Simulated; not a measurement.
# Geometry relaxation, with input and output: C₄H₁₂Sn (part 1 of 2)

System: C₄H₁₂Sn.
Method: RKS PBE0-D4/def2-TZVP.

Figures and captions count atoms from 1; the log counts them from 0 in places.

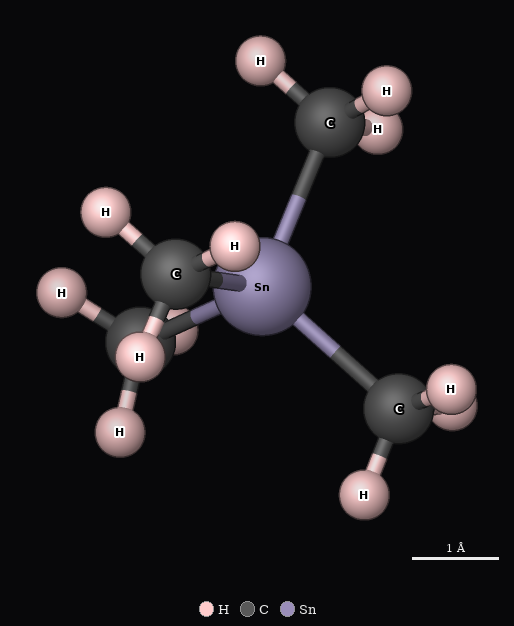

**Figure 1.** The input geometry (ball-and-stick view, seen at a tilt). Sticks mark near contacts.

Input file
```yaml
crystal:
  periodic: [false, false, false]
  atoms:
    - {symbol: H, position_ang: [-1.533666, -0.161043, 1.908338]}
    - {symbol: C, position_ang: [-0.849037, -0.922292, 1.526769]}
    - {symbol: Sn, position_ang: [0.373100, -0.160141, -0.071436]}
    - {symbol: C, position_ang: [-0.788183, 0.012321, -1.869521]}
    - {symbol: C, position_ang: [1.166161, 1.757193, 0.473224]}
    - {symbol: C, position_ang: [1.984691, -1.540975, -0.404156]}
    - {symbol: H, position_ang: [-0.216059, -1.247843, 2.354423]}
    - {symbol: H, position_ang: [-1.436601, -1.775713, 1.183947]}
    - {symbol: H, position_ang: [-1.329547, -0.915025, -2.064795]}
    - {symbol: H, position_ang: [-1.504508, 0.829416, -1.776410]}
    - {symbol: H, position_ang: [-0.135179, 0.216656, -2.719564]}
    - {symbol: H, position_ang: [1.845999, 2.119513, -0.299494]}
    - {symbol: H, position_ang: [0.353662, 2.476141, 0.587892]}
    - {symbol: H, position_ang: [1.713272, 1.690506, 1.414923]}
    - {symbol: H, position_ang: [2.626333, -1.188253, -1.213100]}
    - {symbol: H, position_ang: [2.589126, -1.643688, 0.498489]}
    - {symbol: H, position_ang: [1.594274, -2.523408, -0.674479]}
basis:
  gaussian: {orbitals: def2-TZVP}
hamiltonian: {xc: pbe0, dispersion: d4}
relax: {f_tol: 0.005, max_steps: 200}
```

Machine: 4 CPU threads, shared host.

Command:
```bash
dft run in.yaml --threads 4 --pin off --events-out ev --progress --plain --max-ram 66560MiB --backend cuda --devices 0, --max-vram 37GiB
```

What the program printed
```
Functional definition: PBE0
  name "PBE0"
  cite "Adamo & Barone, J. Chem. Phys. 110, 6158 (1999) doi:10.1063/1.478522"
  cite "Perdew, Burke & Ernzerhof, Phys. Rev. Lett. 77, 3865 (1996) doi:10.1103/PhysRevLett.77.3865"
  parent pbe
  parameter a = 0.25
  parameter kappa = 0.804
  parameter beta = 0.06672455060314922
  exchange = (1 - a)*pbe_x(kappa = kappa, mu = beta*pi^2/3) + a*exact_x
  correlation = pbe_c(beta = beta)
1709 factors; their error is unknown
mean field evaluation 1: about -10152.9341 eV, gradient 9.2e1 eV
mean field evaluation 2: about -10147.4868 eV, gradient 9.7e1 eV
mean field evaluation 4: about -10171.8779 eV, gradient 2.1e0 eV
mean field evaluation 8: about -10171.8788 eV, gradient 1.0e-1 eV
mean field evaluation 16: about -10171.9285 eV, gradient 2.3e-4 eV
mean field -10171.92846048 eV, -373.8114761420 hartree, gradient 2.3e-5 eV, S^2 0.000000; 0 other end points of the search recorded, 0 dependent functions left out
the calculation of the forces begins
reference -10171.92849845 eV, -373.8114775371 hartree; 29, 29 occupied and 217, 217 virtual orbitals, 1709 factors
relax step   1: F+E_penalty+E_count = -10172.22372729 eV  Δ(F+E_penalty+E_count) = +0.000e0 eV  max|allowed force component| = 1.089e-1 eV/Å  Δτ_max = 0.0000 Å  (28 SCF iters, accepted)
these checks for a lower state are left out or cut short: starts, cluster_reference, orbital_swaps, neighbouring_geometries, increment
1709 factors; their error is unknown
mean field -10171.93069926 eV, -373.8115584157 hartree, gradient 1.5e-5 eV, S^2 0.000000; 0 other end points of the search recorded, 0 dependent functions left out
the calculation of the forces begins
reference -10171.93073722 eV, -373.8115598105 hartree; 29, 29 occupied and 217, 217 virtual orbitals, 1709 factors
relax step   2: F+E_penalty+E_count = -10172.22602714 eV  Δ(F+E_penalty+E_count) = -2.300e-3 eV  max|allowed force component| = 6.521e-2 eV/Å  Δτ_max = 0.0631 Å  (27 SCF iters, accepted)
these checks for a lower state are left out or cut short: starts, cluster_reference, orbital_swaps, neighbouring_geometries, increment
1709 factors; their error is unknown
mean field evaluation 32: about -10171.9324 eV, gradient 1.5e-5 eV
mean field -10171.93241812 eV, -373.8116215824 hartree, gradient 1.5e-5 eV, S^2 0.000000; 0 other end points of the search recorded, 0 dependent functions left out
the calculation of the forces begins
reference -10171.93245605 eV, -373.8116229763 hartree; 29, 29 occupied and 217, 217 virtual orbitals, 1709 factors
relax step   3: F+E_penalty+E_count = -10172.22777438 eV  Δ(F+E_penalty+E_count) = -1.747e-3 eV  max|allowed force component| = 5.385e-3 eV/Å  Δτ_max = 0.0475 Å  (27 SCF iters, accepted)
these checks for a lower state are left out or cut short: starts, cluster_reference, orbital_swaps, neighbouring_geometries, increment
1709 factors; their error is unknown
mean field -10171.93307527 eV, -373.8116457323 hartree, gradient 1.5e-5 eV, S^2 0.000000; 0 other end points of the search recorded, 0 dependent functions left out
the calculation of the forces begins
reference -10171.93311321 eV, -373.8116471264 hartree; 29, 29 occupied and 217, 217 virtual orbitals, 1709 factors
relax step   4: F+E_penalty+E_count = -10172.22843084 eV  Δ(F+E_penalty+E_count) = -6.565e-4 eV  max|allowed force component| = 5.572e-2 eV/Å  Δτ_max = 0.0721 Å  (27 SCF iters, accepted)
these checks for a lower state are left out or cut short: starts, cluster_reference, orbital_swaps, neighbouring_geometries, increment
1709 factors; their error is unknown
mean field -10171.93359777 eV, -373.8116649338 hartree, gradient 1.5e-5 eV, S^2 0.000000; 0 other end points of the search recorded, 0 dependent functions left out
the calculation of the forces begins
reference -10171.93363569 eV, -373.8116663274 hartree; 29, 29 occupied and 217, 217 virtual orbitals, 1709 factors
relax step   5: F+E_penalty+E_count = -10172.22892929 eV  Δ(F+E_penalty+E_count) = -4.984e-4 eV  max|allowed force component| = 2.485e-2 eV/Å  Δτ_max = 0.0204 Å  (28 SCF iters, accepted)
these checks for a lower state are left out or cut short: starts, cluster_reference, orbital_swaps, neighbouring_geometries, increment
1709 factors; their error is unknown
mean field -10171.93386355 eV, -373.8116747012 hartree, gradient 1.5e-5 eV, S^2 0.000000; 0 other end points of the search recorded, 0 dependent functions left out
the calculation of the forces begins
reference -10171.93390147 eV, -373.8116760945 hartree; 29, 29 occupied and 217, 217 virtual orbitals, 1709 factors
relax step   6: F+E_penalty+E_count = -10172.22919278 eV  Δ(F+E_penalty+E_count) = -2.635e-4 eV  max|allowed force component| = 1.222e-2 eV/Å  Δτ_max = 0.0316 Å  (28 SCF iters, accepted)
these checks for a lower state are left out or cut short: starts, cluster_reference, orbital_swaps, neighbouring_geometries, increment
1709 factors; their error is unknown
mean field -10171.93393960 eV, -373.8116774959 hartree, gradient 1.5e-5 eV, S^2 0.000000; 0 other end points of the search recorded, 0 dependent functions left out
the calculation of the forces begins
reference -10171.93397752 eV, -373.8116788892 hartree; 29, 29 occupied and 217, 217 virtual orbitals, 1709 factors
relax step   7: F+E_penalty+E_count = -10172.22926985 eV  Δ(F+E_penalty+E_count) = -7.707e-5 eV  max|allowed force component| = 9.419e-3 eV/Å  Δτ_max = 0.0236 Å  (27 SCF iters, accepted)
these checks for a lower state are left out or cut short: starts, cluster_reference, orbital_swaps, neighbouring_geometries, increment
1709 factors; their error is unknown
mean field evaluation 64: about -10171.9340 eV, gradient 2.2e-4 eV
mean field -10171.93394895 eV, -373.8116778393 hartree, gradient 1.5e-5 eV, S^2 0.000000; 0 other end points of the search recorded, 0 dependent functions left out
the calculation of the forces begins
reference -10171.93398686 eV, -373.8116792324 hartree; 29, 29 occupied and 217, 217 virtual orbitals, 1709 factors
relax step   8: F+E_penalty+E_count = -10172.22927583 eV  Δ(F+E_penalty+E_count) = -5.981e-6 eV  max|allowed force component| = 7.149e-3 eV/Å  Δτ_max = 0.0127 Å  (28 SCF iters, accepted)
these checks for a lower state are left out or cut short: starts, cluster_reference, orbital_swaps, neighbouring_geometries, increment
1709 factors; their error is unknown
mean field -10171.93396014 eV, -373.8116782505 hartree, gradient 1.5e-5 eV, S^2 0.000000; 0 other end points of the search recorded, 0 dependent functions left out
the calculation of the forces begins
reference -10171.93399805 eV, -373.8116796437 hartree; 29, 29 occupied and 217, 217 virtual orbitals, 1709 factors
relax step   9: F+E_penalty+E_count = -10172.22928685 eV  Δ(F+E_penalty+E_count) = -1.102e-5 eV  max|allowed force component| = 2.085e-3 eV/Å  Δτ_max = 0.0020 Å  (29 SCF iters, accepted)
1709 factors; their error is unknown
mean field evaluation 96: about -10171.9340 eV, gradient 1.7e-4 eV
```

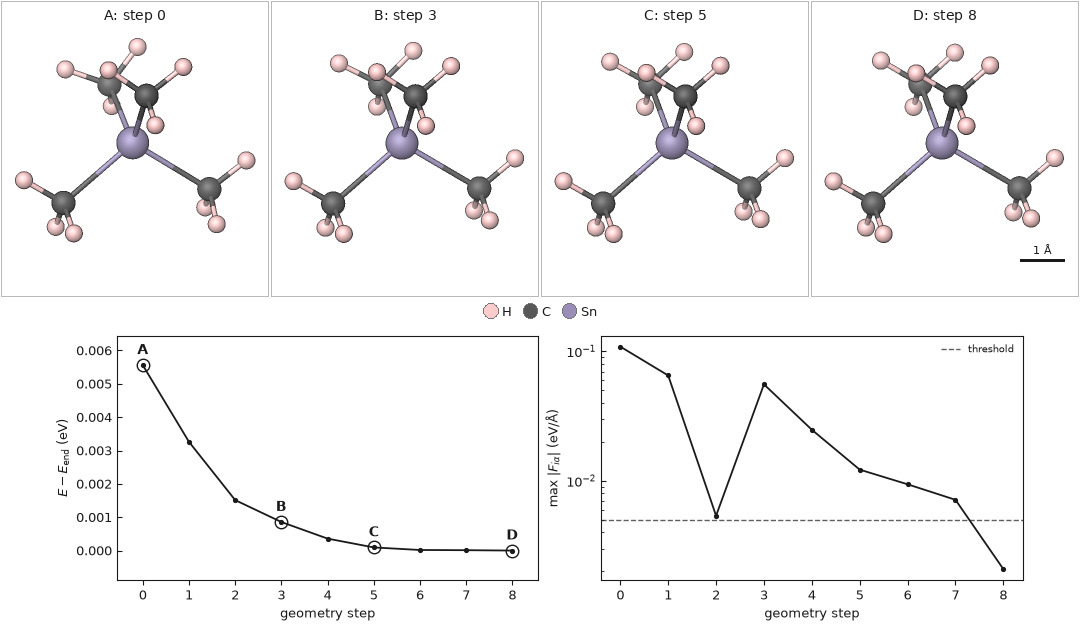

**Figure 2.** Frames of the relaxation (ball-and-stick view, seen at a tilt) above the curves, on which the letters mark them (the first geometry is step 0 here and step 1 in the log).

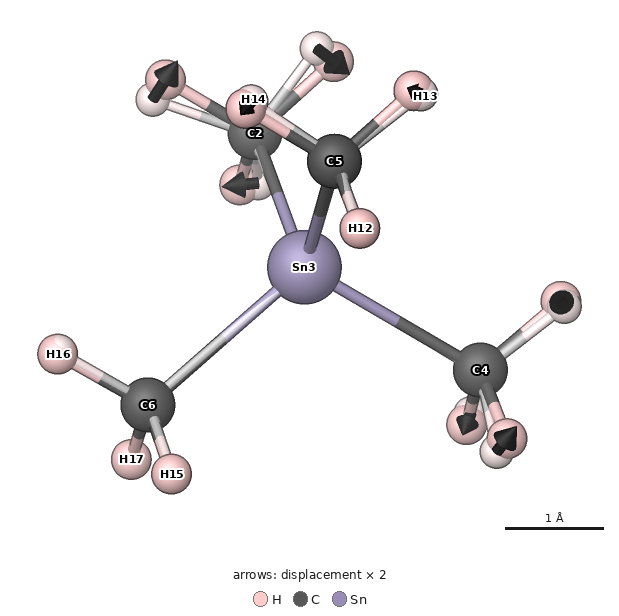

**Figure 3.** Start (faint) and end (solid) with the displacements as black arrows, magnified 2 times (ball-and-stick view, seen at a tilt). The two geometries are laid on each other by the best rigid fit. The largest move after the best rigid fit is that of H7, 0.26 Å. By element the largest moves are H 0.26 Å, C 0.04 Å, Sn 0.02 Å. Among the contacts that change: C2–Sn3 2.151 → 2.147 Å. The energy falls by 0.006 eV in 8 geometry steps. The largest force component goes from 0.11 to 0.0021 eV/Å. (Atoms are counted from 1 in the order of the input.)

```
mean field -10171.93396014 eV, -373.8116782505 hartree, gradient 1.5e-5 eV, S^2 0.000000; 1 other end points of the search recorded, 0 dependent functions left out
the calculation of the forces begins
reference -10171.93399805 eV, -373.8116796437 hartree; 29, 29 occupied and 217, 217 virtual orbitals, 1709 factors
Total energy: -10172.22932476 eV, -373.8225327001 hartree
Atom 0 at    -1.681607    -0.202601     1.716994 Å, force    -0.000567    -0.000155    -0.000374 eV/Å
Atom 1 at    -0.864319    -0.899809     1.525935 Å, force    -0.000122     0.000867     0.001200 eV/Å
Atom 2 at     0.379450    -0.174927    -0.067466 Å, force    -0.000230    -0.002085    -0.000279 eV/Å
Atom 3 at    -0.792213     0.026858    -1.855737 Å, force     0.001282     0.000891     0.000699 eV/Å
Atom 4 at     1.194814     1.736408     0.474245 Å, force     0.000337    -0.000776    -0.001192 eV/Å
Atom 5 at     1.980069    -1.563915    -0.413966 Å, force     0.000744     0.000691     0.000499 eV/Å
Atom 6 at    -0.281788    -1.011037     2.441849 Å, force     0.000057    -0.000279    -0.000770 eV/Å
Atom 7 at    -1.289527    -1.870161     1.264836 Å, force     0.000261     0.000054    -0.000231 eV/Å
Atom 8 at    -1.211459    -0.937693    -2.146292 Å, force    -0.000314    -0.000114     0.000942 eV/Å
```

Timing: the PBE0-D4/def2-TZVP relaxation behind this (17 atoms in its input) needed 9 s on one NVIDIA H100 GPU, with 4 threads of AMD EPYC 7R13. The machine and GPU were shared, and the program was a development build.
